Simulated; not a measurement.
**Geometry relaxation of TaN (part 1 of 2)**

- system: TaN (P6/mmm, 6 atoms in the cell)
- method: DFT, LDA, plane waves, PAW, Ueff = 4 eV on Ta d, no spin polarisation

The structure derives from an entry of the Crystallography Open Database.

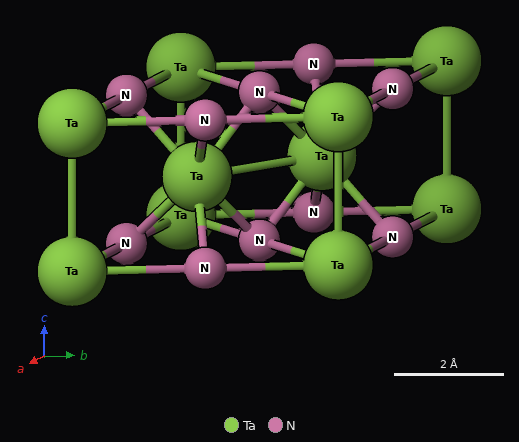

**Figure 1.** The input geometry (ball-and-stick view of the cell of the calculation, seen slightly off an axis).

Input file
```yaml
crystal:
  lattice:
    - [4.9490478473, 0.0, 0.0]
    - [-2.4745239237, 4.2860011603, 0.0]
    - [0.0, 0.0, 2.8169068269]
  atoms:
    - { symbol: Ta, position: [0.0, 0.0, 0.0] }
    - { symbol: Ta, position: [0.3333333333, 0.6666666667, 0.5] }
    - { symbol: Ta, position: [0.6666666667, 0.3333333333, 0.5] }
    - { symbol: "N", position: [0.5, 0.0, 0.0] }
    - { symbol: "N", position: [0.5, 0.5, 0.0] }
    - { symbol: "N", position: [0.0, 0.5, 0.0] }
kpoints:
  mp_grid: { grid: [12, 12, 12] }
hamiltonian:
  xc: lda
  hubbard: { sites: [{ species: Ta, l: d, u_eff: 4.0 }], double_counting: fll }
scf:
  occupations: { method: gaussian, width: 0.1 }
  eigensolver: { kind: davidson }
output:
  forces: true
  eigenvalues: true
  stress: true
relax:
  adjacent_minimum: "off"
  f_tol: 0.008
  max_steps: 50
  cell: { stress_tol: 0.08, p_target: 60.0 }
```

Command:
```bash
dft run input.yaml --threads 1 --pin off --max-ram 2560MiB --backend cpu --events-out ev --progress --plain --runs-dir out
```

Output
```
Ta: projections on atomic orbitals take those of the free atom [Kr 4d10 4f14] 5s2 5p6 5d3 6s2, of charge +0.00 (hamiltonian.pseudopotentials.projection_atoms); the dataset's partial waves leave at most 6.0e-5 of an orbital's norm unspanned inside its sphere
N: projections on atomic orbitals take those of the free atom [He] 2s2 2p3, of charge +0.00 (hamiltonian.pseudopotentials.projection_atoms); the dataset's partial waves leave at most 9.3e-9 of an orbital's norm unspanned inside its sphere
Engine: dft, aarch64-unknown-linux-gnu
Pseudopotentials: kind: paw
Pseudopotential: Ta, paw, valence charge 13, recommended cutoff 420 eV (normal), Ta.paw
Pseudopotential: N, paw, valence charge 5, recommended cutoff 420 eV (normal), N.paw
Functional definition: SPW92
  exchange = slater_x
  correlation = pw_c
davidson cushion auto → on  (block headroom 6 < Hubbard manifold empty extent 11; pin scf.eigensolver.cushion to override)
Crystal: 6 atoms, lattice volume = 59.751 Å³
Basis set: ecut = 420 eV, 1155 PW (Γ)
Bands: 33, of which v1, the nominal top of the filled ones, is band 27 counted from 1 (26 counted from 0)
Symmetry: 24 space group operations
Space group: P6/mmm (ITA 191), of the structure as read, at distance tolerance 3.9e-5 Å
k-points: 133 of 1728
Non-local potential: Ta, projectors of the file, l = 0: 3, l = 1: 2, l = 2: 2, l = 3: 1
Non-local potential: N, projectors of the file, l = 0: 2, l = 1: 2, l = 2: 1
PAW form: soft (Blöchl's): semilocal exchange-correlation on the pseudo side does not see the compensation charge
PAW frozen core: Ta, regenerated for the run's functional, and the local potential with it (the file was generated under x = pbe(κ = 0.804, μ = 0.2195149727645171), c = pbe(β = 0.06672455060314922))
PAW frozen core: N, regenerated for the run's functional, and the local potential with it (the file was generated under x = pbe(κ = 0.804, μ = 0.2195149727645171), c = pbe(β = 0.06672455060314922))
PAW one-centre angular grid: Ta, 590 points (default); XC on 64 Gauss nodes
PAW one-centre angular grid: N, 110 points (default); XC on 64 Gauss nodes
Initial density: superposition of atomic densities (chi_scale 0.1, normalization cell, long waves of neutral atoms under a Hubbard term (reshape's long-wave potential 0.01 eV rms, cloud 2.41 Å wide))
Initial wavefunctions: pseudopotential atomic-orbital guess
Functional: x = slater, c = lda
iter 1 solved again at ethr=1.18e-2 eV; its pass at ethr=1.00e-1 eV (dr2=6.35e0 eV) is discarded
SCF iter   1: F=—  HF=-30161.359153 eV  |F-HF|=—  |Δ(HF+E_count)|=         —  Δρ=1.05e-1  dr2=6.31e0  ethr=1.18e-2  ⟨swp⟩=2.2  Hψ=22827  notcnv=0
preconditioner: auto → Kerker (q_TF=auto, 2.683 Å⁻¹)  [metal: Δε(μ)=0.053 eV  Ē_g=10.871 eV  σ=0.100 eV  W_gap=0.28  n_scr=26 (ndim 8)  ℏωp=26.3 eV  f_vac=0.000  D(μ)=1.12/eV (n_scr^D=6)]
SCF iter   2: F=—  HF=-30160.162379 eV  |F-HF|=—  |Δ(HF+E_count)|=    1.20e0  Δρ=4.21e-2  dr2=9.20e-1  ethr=1.17e-2  ⟨swp⟩=3.0  Hψ=10272  notcnv=0
SCF iter   3: F=—  HF=-30160.187388 eV  |F-HF|=—  |Δ(HF+E_count)|=   2.50e-2  Δρ=1.69e-2  dr2=1.61e-1  ethr=1.70e-3  ⟨swp⟩=3.0  Hψ=10415  notcnv=0
iter 4 solved again at ethr=1.85e-5 eV; its pass at ethr=2.99e-4 eV (dr2=9.97e-3 eV) is discarded
SCF iter   4: F=—  HF=-30160.169529 eV  |F-HF|=—  |Δ(HF+E_count)|=   1.79e-2  Δρ=3.44e-3  dr2=1.01e-2  ethr=1.85e-5  ⟨swp⟩=2.2  Hψ=19004  notcnv=0
SCF iter   5: F=—  HF=-30160.167216 eV  |F-HF|=—  |Δ(HF+E_count)|=   2.31e-3  Δρ=7.13e-4  dr2=2.85e-4  ethr=1.85e-5  ⟨swp⟩=3.0  Hψ=9519  notcnv=0
SCF iter   6: F=—  HF=-30160.167315 eV  |F-HF|=—  |Δ(HF+E_count)|=   9.95e-5  Δρ=2.50e-4  dr2=7.11e-5  ethr=5.28e-7  ⟨swp⟩=3.2  Hψ=10722  notcnv=0
SCF iter   7: F=—  HF=-30160.167309 eV  |F-HF|=—  |Δ(HF+E_count)|=   5.92e-6  Δρ=8.93e-5  dr2=6.03e-6  ethr=1.32e-7  ⟨swp⟩=2.8  Hψ=9113  notcnv=0
SCF iter   8: F=—  HF=-30160.167310 eV  |F-HF|=—  |Δ(HF+E_count)|=   8.34e-7  Δρ=3.33e-5  dr2=7.48e-7  ethr=1.12e-8  ⟨swp⟩=3.0  Hψ=9337  notcnv=0
SCF iter   9: F=-30160.167310 eV  HF=-30160.167310 eV  |F-HF|=6.91e-10  |Δ(HF+E_count)|=   8.96e-8  Δρ=3.33e-6  dr2=3.00e-9  ethr=1.39e-9  ⟨swp⟩=3.0  Hψ=9770  notcnv=0
SCF 1 converged in 9 iterations: F = -30160.167310 eV  dr2 = 3.00e-9
  Residual-converged pass: ⟨swp⟩=3.8  Hψ=12113  notcnv=0  max |occ|·‖R‖ = 6.7e-6 eV (tolerance 6.7e-6 eV)  dr2=3.14e-9  dr2_onsite=1.50e-9  max |Δocc| = 7.6e-9
  greatest PAW one-centre occupation: 1.000 electrons in one spin orbital (limit 2), on the Ta atom at site 2 (counted from 0), in its partial waves of l = 0
relax step   1: F+E_penalty+E_count = -30160.16730989 eV  Δ(F+E_penalty+E_count) = +0.000e0 eV  max|allowed force component| = 4.626e-17 eV/Å  Δτ_max = 0.0000 Å  P = +49.297 GPa  Ω = 59.751 Å³  (9 SCF iters, dr2 threshold 1.00e-7 eV, accepted)
Crystal: 6 atoms, lattice volume = 57.229 Å³
Basis set: ecut = 420 eV, 1125 PW (Γ)
Initial density: handed on by an earlier stage of this run
Initial wavefunctions: those handed on with the density
iter 1 solved again at ethr=1.21e-4 eV; its pass at ethr=1.00e-1 eV (dr2=6.51e-2 eV) is discarded
SCF iter   1: F=—  HF=-30159.291730 eV  |F-HF|=—  |Δ(HF+E_count)|=         —  Δρ=1.02e-2  dr2=7.18e-2  ethr=1.21e-4  ⟨swp⟩=6.6  Hψ=27031  notcnv=0
preconditioner: auto → Kerker (q_TF=auto, 2.702 Å⁻¹)  [metal: Δε(μ)=0.013 eV  Ē_g=10.449 eV  σ=0.100 eV  W_gap=0.08  n_scr=26 (ndim 8)  ℏωp=26.9 eV  f_vac=0.000  D(μ)=1.42/eV (n_scr^D=6)]
SCF iter   2: F=—  HF=-30159.278092 eV  |F-HF|=—  |Δ(HF+E_count)|=   1.36e-2  Δρ=3.29e-3  dr2=8.13e-3  ethr=1.21e-4  ⟨swp⟩=2.6  Hψ=9152  notcnv=0  defer=1
SCF iter   3: F=—  HF=-30159.277469 eV  |F-HF|=—  |Δ(HF+E_count)|=   6.23e-4  Δρ=1.39e-3  dr2=9.45e-4  ethr=1.50e-5  ⟨swp⟩=3.0  Hψ=9411  notcnv=0
iter 4 solved again at ethr=1.50e-7 eV; its pass at ethr=1.75e-6 eV (dr2=8.12e-5 eV) is discarded
SCF iter   4: F=—  HF=-30159.277447 eV  |F-HF|=—  |Δ(HF+E_count)|=   2.24e-5  Δρ=3.56e-4  dr2=8.26e-5  ethr=1.50e-7  ⟨swp⟩=2.3  Hψ=18751  notcnv=0
SCF iter   5: F=—  HF=-30159.277434 eV  |F-HF|=—  |Δ(HF+E_count)|=   1.26e-5  Δρ=7.57e-5  dr2=2.92e-6  ethr=1.50e-7  ⟨swp⟩=3.0  Hψ=9351  notcnv=0
SCF iter   6: F=—  HF=-30159.277435 eV  |F-HF|=—  |Δ(HF+E_count)|=   4.46e-7  Δρ=2.92e-5  dr2=7.88e-7  ethr=5.41e-9  ⟨swp⟩=3.0  Hψ=10497  notcnv=0
SCF iter   7: F=-30159.277434 eV  HF=-30159.277434 eV  |F-HF|=4.39e-8  |Δ(HF+E_count)|=   1.46e-7  Δρ=1.03e-5  dr2=6.95e-8  ethr=1.46e-9  ⟨swp⟩=3.0  Hψ=9377  notcnv=0
the search or the solves at the SCF's close seem to have found levels that the self-consistency loop had missed (the run counts 1). By its estimate they hold under 1e-12 electrons; where the run keeps them, the occupations were computed again with them
SCF 2 converged in 7 iterations: F = -30159.277434 eV  dr2 = 6.95e-8
  Residual-converged pass: ⟨swp⟩=3.0  Hψ=10902  notcnv=0  max |occ|·‖R‖ = 1.6e-5 eV (tolerance 1.6e-5 eV)  dr2=7.28e-8  dr2_onsite=1.75e-8  max |Δocc| = 3.6e-9
relax step   2: F+E_penalty+E_count = -30159.27743442 eV  Δ(F+E_penalty+E_count) = +8.899e-1 eV  max|allowed force component| = 7.401e-17 eV/Å  Δτ_max = 0.0000 Å  P = +69.203 GPa  Ω = 57.229 Å³  energy of the carried Pulay correction = +1.049e-2 eV  (7 SCF iters, dr2 threshold 6.00e-7 eV, accepted)
Crystal: 6 atoms, lattice volume = 58.303 Å³
Basis set: ecut = 420 eV, 1143 PW (Γ)
iter 1 solved again at ethr=2.75e-5 eV; its pass at ethr=1.00e-1 eV (dr2=1.49e-2 eV) is discarded
SCF iter   1: F=—  HF=-30159.713270 eV  |F-HF|=—  |Δ(HF+E_count)|=         —  Δρ=4.52e-3  dr2=1.50e-2  ethr=2.75e-5  ⟨swp⟩=6.5  Hψ=26219  notcnv=0
preconditioner: auto → Kerker (q_TF=auto, 2.694 Å⁻¹)  [metal: Δε(μ)=0.017 eV  Ē_g=10.282 eV  σ=0.100 eV  W_gap=0.10  n_scr=26 (ndim 8)  ℏωp=26.6 eV  f_vac=0.000  D(μ)=1.19/eV (n_scr^D=6)]
SCF iter   2: F=—  HF=-30159.710386 eV  |F-HF|=—  |Δ(HF+E_count)|=   2.88e-3  Δρ=1.35e-3  dr2=1.64e-3  ethr=2.75e-5  ⟨swp⟩=2.4  Hψ=9054  notcnv=0
SCF iter   3: F=—  HF=-30159.710254 eV  |F-HF|=—  |Δ(HF+E_count)|=   1.32e-4  Δρ=5.66e-4  dr2=1.79e-4  ethr=3.03e-6  ⟨swp⟩=3.1  Hψ=9596  notcnv=0
iter 4 solved again at ethr=2.56e-8 eV; its pass at ethr=3.32e-7 eV (dr2=1.38e-5 eV) is discarded
SCF iter   4: F=—  HF=-30159.710249 eV  |F-HF|=—  |Δ(HF+E_count)|=   5.14e-6  Δρ=1.53e-4  dr2=1.40e-5  ethr=2.56e-8  ⟨swp⟩=2.5  Hψ=19003  notcnv=0
SCF iter   5: F=—  HF=-30159.710247 eV  |F-HF|=—  |Δ(HF+E_count)|=   1.63e-6  Δρ=4.60e-5  dr2=1.21e-6  ethr=2.56e-8  ⟨swp⟩=3.0  Hψ=10161  notcnv=0
SCF iter   6: F=-30159.710247 eV  HF=-30159.710247 eV  |F-HF|=8.37e-8  |Δ(HF+E_count)|=   1.22e-7  Δρ=1.27e-5  dr2=1.36e-7  ethr=2.23e-9  ⟨swp⟩=3.0  Hψ=9439  notcnv=0  defer=1
SCF 3 converged in 6 iterations: F = -30159.710247 eV  dr2 = 1.36e-7
  Residual-converged pass: ⟨swp⟩=3.2  Hψ=11357  notcnv=0  max |occ|·‖R‖ = 1.6e-5 eV (tolerance 1.6e-5 eV)  dr2=1.37e-7  dr2_onsite=2.64e-8  max |Δocc| = 2.9e-9
relax step   3: F+E_penalty+E_count = -30159.71024703 eV  Δ(F+E_penalty+E_count) = -4.328e-1 eV  max|allowed force component| = 6.322e-17 eV/Å  Δτ_max = 0.0000 Å  P = +59.852 GPa  Ω = 58.303 Å³  energy of the carried Pulay correction = +6.008e-3 eV  (6 SCF iters, dr2 threshold 6.00e-7 eV, accepted)
Crystal: 6 atoms, lattice volume = 58.280 Å³
iter 1 solved again at ethr=1.40e-7 eV; its pass at ethr=1.00e-1 eV (dr2=7.57e-5 eV) is discarded
SCF iter   1: F=—  HF=-30159.701993 eV  |F-HF|=—  |Δ(HF+E_count)|=         —  Δρ=9.42e-5  dr2=6.73e-6  ethr=1.40e-7  ⟨swp⟩=6.6  Hψ=22990  notcnv=0
preconditioner: auto → Kerker (q_TF=auto, 2.694 Å⁻¹)  [metal: Δε(μ)=0.015 eV  Ē_g=10.308 eV  σ=0.100 eV  W_gap=0.08  n_scr=26 (ndim 8)  ℏωp=26.6 eV  f_vac=0.000  D(μ)=1.22/eV (n_scr^D=6)]
SCF iter   2: F=—  HF=-30159.701992 eV  |F-HF|=—  |Δ(HF+E_count)|=   1.10e-6  Δρ=3.52e-5  dr2=9.59e-7  ethr=1.25e-8  ⟨swp⟩=2.8  Hψ=9152  notcnv=0
iter 3 solved again at ethr=1.58e-10 eV; its pass at ethr=1.78e-9 eV (dr2=8.54e-8 eV) is discarded
SCF iter   3: F=-30159.701992 eV  HF=-30159.701992 eV  |F-HF|=3.14e-8  |Δ(HF+E_count)|=   8.21e-8  Δρ=1.38e-5  dr2=8.95e-8  ethr=1.58e-10  ⟨swp⟩=2.9  Hψ=18652  notcnv=0
SCF 4 converged in 3 iterations: F = -30159.701992 eV  dr2 = 8.95e-8
  Residual-converged pass: ⟨swp⟩=3.1  Hψ=10668  notcnv=0  reapply=3  max |occ|·‖R‖ = 7.3e-6 eV (tolerance 7.4e-6 eV)  dr2=8.96e-8  dr2_onsite=3.05e-8  max |Δocc| = 2.3e-10
relax step   4: F+E_penalty+E_count = -30159.70199152 eV  Δ(F+E_penalty+E_count) = +8.256e-3 eV  max|allowed force component| = 1.110e-16 eV/Å  Δτ_max = 0.0000 Å  P = +60.014 GPa  Ω = 58.280 Å³  energy of the carried Pulay correction = +6.103e-3 eV  (3 SCF iters, dr2 threshold 1.22e-7 eV, accepted)
Initial wavefunctions: pseudopotential atomic-orbital guess (no wavefunctions were taken with the density)
iter 1 solved again at ethr=1.90e-6 eV; its pass at ethr=1.00e-1 eV (dr2=1.03e-3 eV) is discarded
SCF iter   1: F=—  HF=-30159.697032 eV  |F-HF|=—  |Δ(HF+E_count)|=         —  Δρ=2.15e-4  dr2=3.05e-6  ethr=1.90e-6  ⟨swp⟩=6.6  Hψ=34942  notcnv=0
preconditioner: auto → Kerker (q_TF=auto, 2.694 Å⁻¹)  [metal: Δε(μ)=0.015 eV  Ē_g=10.307 eV  σ=0.100 eV  W_gap=0.08  n_scr=26 (ndim 8)  ℏωp=26.6 eV  f_vac=0.000  D(μ)=1.22/eV (n_scr^D=6)]
SCF iter   2: F=—  HF=-30159.697035 eV  |F-HF|=—  |Δ(HF+E_count)|=   3.73e-6  Δρ=1.13e-4  dr2=7.36e-7  ethr=5.64e-9  ⟨swp⟩=3.8  Hψ=12732  notcnv=0
iter 3 solved again at ethr=5.70e-11 eV; its pass at ethr=1.36e-9 eV (dr2=3.08e-8 eV) is discarded
SCF iter   3: F=—  HF=-30159.697036 eV  |F-HF|=—  |Δ(HF+E_count)|=   1.01e-6  Δρ=2.11e-5  dr2=3.09e-8  ethr=5.70e-11  ⟨swp⟩=2.2  Hψ=17896  notcnv=0
SCF iter   4: F=—  HF=-30159.697036 eV  |F-HF|=—  |Δ(HF+E_count)|=   3.26e-8  Δρ=1.31e-6  dr2=6.83e-10  ethr=5.70e-11  ⟨swp⟩=2.3  Hψ=8971  notcnv=0
SCF iter   5: F=-30159.697036 eV  HF=-30159.697036 eV  |F-HF|=3.27e-11  |Δ(HF+E_count)|=  1.96e-10  Δρ=2.83e-7  dr2=6.06e-11  ethr=1.26e-12  ⟨swp⟩=3.8  Hψ=11399  notcnv=0
SCF 5 converged in 5 iterations: F = -30159.697036 eV  dr2 = 6.06e-11
  Residual-converged pass: ⟨swp⟩=3.1  Hψ=11521  notcnv=0  max |occ|·‖R‖ = 2.6e-7 eV (tolerance 2.6e-7 eV)  dr2=6.09e-11  dr2_onsite=1.35e-11  max |Δocc| = 6.1e-12
relax step   5: F+E_penalty+E_count = -30159.69703649 eV  Δ(F+E_penalty+E_count) = +4.955e-3 eV  max|allowed force component| = 1.018e-16 eV/Å  Δτ_max = 0.0000 Å  P = +59.878 GPa  Ω = 58.280 Å³  stress off target by 1.93e-1 GPa  SCF on the basis re-selected at this cell (its energy is not comparable with the rows above)  (5 SCF iters)
basis re-selected at this cell: Δ(F+E_penalty+E_count) = +4.955e-3 eV, ΔP = -0.136 GPa vs the last step (what re-selecting the basis moved, of the pressure what is left beyond the Pulay correction that the steps carried, after the strain that the cell walked since its last selection, with what the two solves' SCF thresholds leave and, on support functions, any second-order correction that the steps lacked; it is no measure of the basis error at this ecutwfc). This SCF's stress stands 1.93e-1 GPa from its target on what of the cell is left free (relax.cell.stress_tol is 8.00e-2 GPa) and its largest allowed force component is 1.02e-16 eV/Å (relax.f_tol is 8.00e-3 eV/Å): not within both, so this SCF does not close the relaxation
Crystal: 6 atoms, lattice volume = 58.262 Å³
iter 1 solved again at ethr=1.37e-7 eV; its pass at ethr=1.00e-1 eV (dr2=7.37e-5 eV) is discarded
SCF iter   1: F=—  HF=-30159.690299 eV  |F-HF|=—  |Δ(HF+E_count)|=         —  Δρ=9.32e-5  dr2=7.39e-6  ethr=1.37e-7  ⟨swp⟩=6.8  Hψ=23241  notcnv=0
preconditioner: auto → Kerker (q_TF=auto, 2.694 Å⁻¹)  [metal: Δε(μ)=0.003 eV  Ē_g=10.308 eV  σ=0.100 eV  W_gap=0.02  n_scr=26 (ndim 8)  ℏωp=26.6 eV  f_vac=0.000  D(μ)=1.23/eV (n_scr^D=6)]
SCF iter   2: F=—  HF=-30159.690298 eV  |F-HF|=—  |Δ(HF+E_count)|=   1.07e-6  Δρ=4.14e-5  dr2=1.46e-6  ethr=1.37e-8  ⟨swp⟩=2.3  Hψ=8978  notcnv=0
iter 3 solved again at ethr=1.54e-10 eV; its pass at ethr=2.70e-9 eV (dr2=8.32e-8 eV) is discarded
SCF iter   3: F=-30159.690298 eV  HF=-30159.690298 eV  |F-HF|=2.31e-8  |Δ(HF+E_count)|=   2.32e-7  Δρ=1.36e-5  dr2=8.60e-8  ethr=1.54e-10  ⟨swp⟩=3.4  Hψ=18701  notcnv=0
SCF 6 converged in 3 iterations: F = -30159.690298 eV  dr2 = 8.60e-8
  Residual-converged pass: ⟨swp⟩=3.1  Hψ=10847  notcnv=0  reapply=3  max |occ|·‖R‖ = 6.2e-6 eV (tolerance 6.4e-6 eV)  dr2=8.55e-8  dr2_onsite=3.20e-8  max |Δocc| = 2.9e-10
relax step   6: F+E_penalty+E_count = -30159.69029761 eV  Δ(F+E_penalty+E_count) = +6.739e-3 eV  max|allowed force component| = 6.476e-17 eV/Å  Δτ_max = 0.0000 Å  P = +59.994 GPa  Ω = 58.262 Å³  energy of the carried Pulay correction = +7.928e-5 eV  (3 SCF iters, dr2 threshold 9.27e-8 eV, accepted)
iter 1 solved again at ethr=2.01e-6 eV; its pass at ethr=1.00e-1 eV (dr2=1.08e-3 eV) is discarded
```

Cost: a run of the calculation behind this (6 atoms in its input) needed 3.1 min (wall time) on one thread of Arm Neoverse V1, with a peak memory of 0.65 GiB. The host was shared with other jobs. The program was a development build.
